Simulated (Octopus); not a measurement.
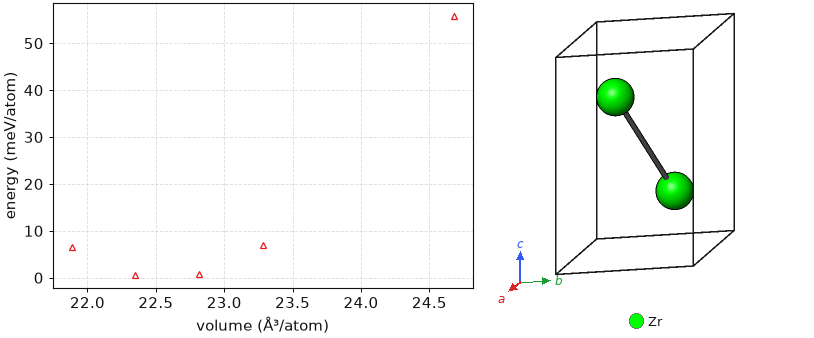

Plotted: energy against volume for Zr, space group P6_3/mmc (No. 194). The conventional cell is drawn beside the plot.

Cell as given: a = 3.232 Å, b = 3.232 Å, c = 5.147 Å, α = 90.00°, β = 90.00°, γ = 120.00°; 2 atoms.

Computed with Octopus 16.4: DFT on a real-space grid with pseudopotentials, no spin polarisation; energies at scaled volumes of the given cell, shape and fractions fixed, counted from the fit's minimum, third-order Birch-Murnaghan fit. Level: PBEsol.

- k mesh: 9×9×5
- occupations: Fermi–Dirac
- smearing width: 0.05 eV
- potentials: pseudodojo_pbesol
- program settings: grid points 24,24,37

The points at volume 23.75 Å³/atom and 24.21 Å³/atom are left out of the plot. What values does the calculation give there?

| volume (Å³/atom) | energy (meV/atom) |
| --- | --- |
| 23.75 | 18.66 |
| 24.21 | 34.77 |

Caveats: shape and atomic fractions are frozen while scaling, which makes layered, chain and framework solids too stiff.

Cost: 8 timed runs behind this (PBEsol equation of state; inputs of 2 atoms) took 5 to 37 min of wall time each (median 5.3 min), on one thread of Arm Neoverse V2. The hosts were shared with other jobs.
